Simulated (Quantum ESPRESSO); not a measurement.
# Neighbours in Cu₂HgGeSe₄, shell by shell

Cu₂HgGeSe₄, tetragonal, space group I4̄2m (No. 121), a = 5.788 Å and c = 11.046 Å. This is the relaxed structure, by PBE with D3(BJ) dispersion in Quantum ESPRESSO.

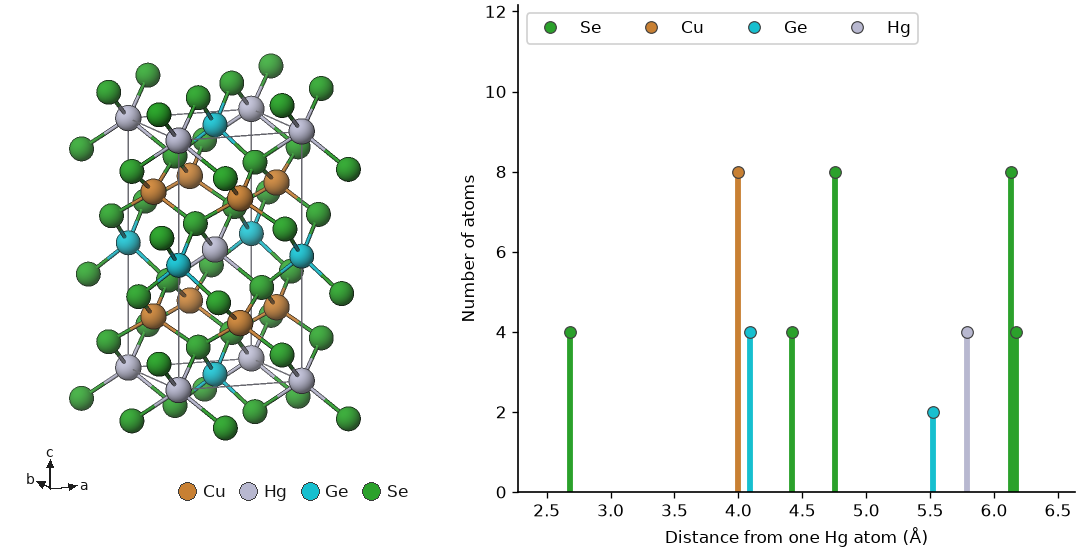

Counting outward from one Hg, the atoms come in shells: 4 Se at 2.68 Å, 8 Cu at 4.00 Å, 4 Ge at 4.09 Å and 4 Se at 4.42 Å. These are the distances at which a pair distribution function of the crystal peaks. The nearest other Hg atoms lie 5.79 Å away, 2.16 times as far as the first shell.

| distance (Å) | element | atoms |
| --- | --- | --- |
| 2.681 | Se | 4 |
| 4.000 | Cu | 8 |
| 4.093 | Ge | 4 |
| 4.423 | Se | 4 |
| 4.757 | Se | 8 |
| 5.523 | Ge | 2 |
| 5.788 | Hg | 4 |
| 6.134 | Se | 8 |
| 6.170 | Se | 4 |

The structure is taken as given: this run doesn't tell whether it is the form that the compound takes at room conditions.

Measured cost: 8 min on 8 MPI ranks of Arm Neoverse V2, shared host (Quantum ESPRESSO's pw.x, cell relaxation, PBE+D3(BJ), Cu2HgGeSe4, 8 atoms, k-mesh 6×6×6, cutoff 612.3 eV).

[This study's Quantum ESPRESSO runs used version 7.5.]
